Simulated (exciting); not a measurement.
# X-ray absorption near the S L₂,₃ edge of SnS from the Bethe–Salpeter equation

SnS in the cubic space group Fm3̄m, with a = 5.800 Å. The absorbing S atom has six Sn at 2.90 Å as nearest neighbours. The S L₂,₃ edge comes from the Bethe–Salpeter equation on LDA bands in exciting, an all-electron program, with 19 empty bands on 4 × 4 × 4 k-points and a Lorentzian half width of 0.45 eV. The curves differ in how much of the interaction between the excited electron and the core hole they keep.

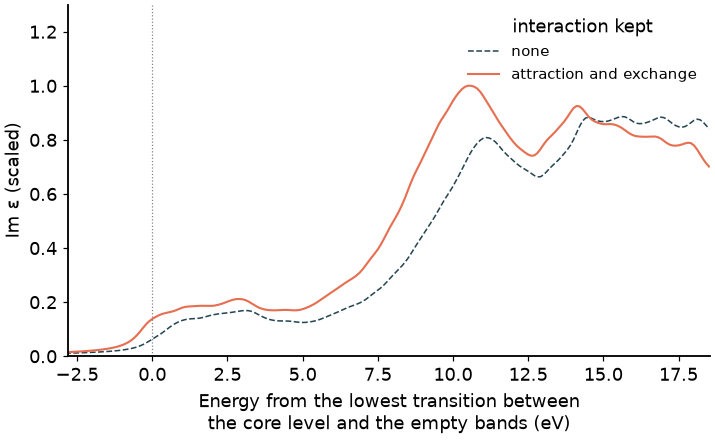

The first bright line lies 0.2 eV below the plot's zero, too little on such a mesh to tell whether the core hole binds the electron. On 64 k-points such energies aren't converged. Leaving out the exchange part of the interaction changes the curve by at most 8 % of its height. With 64 k-points the small features at higher energy aren't all real. Absolute edge energies aren't given, since Kohn–Sham levels miss them by far.

Values given without a source come from calculations.

Measured cost of this study's runs, whether or not they are used above (exciting, LDA, LAPW, SnS, 2 atoms, k-mesh 4×4×4), on shared hosts:

| run | empty bands | hardware | runs | wall time |
| --- | --- | --- | --- | --- |
| SCF | – | 4 MPI ranks of Arm Neoverse V1 | 2 | 14 to 15 s each |
| core-level BSE | 19 | 4 MPI ranks of Arm Neoverse V1 | 1 | 14 min |
| independent-particle core spectrum, from stored matrix elements | 19 | 4 threads of Arm Neoverse V1 | 1 | 1.5 s |
| core-level BSE without exchange, from stored matrix elements | 19 | 4 threads of Arm Neoverse V1 | 1 | 3 min |

Each time is that of one step. Some steps read the files of earlier runs, which need not all be listed here.
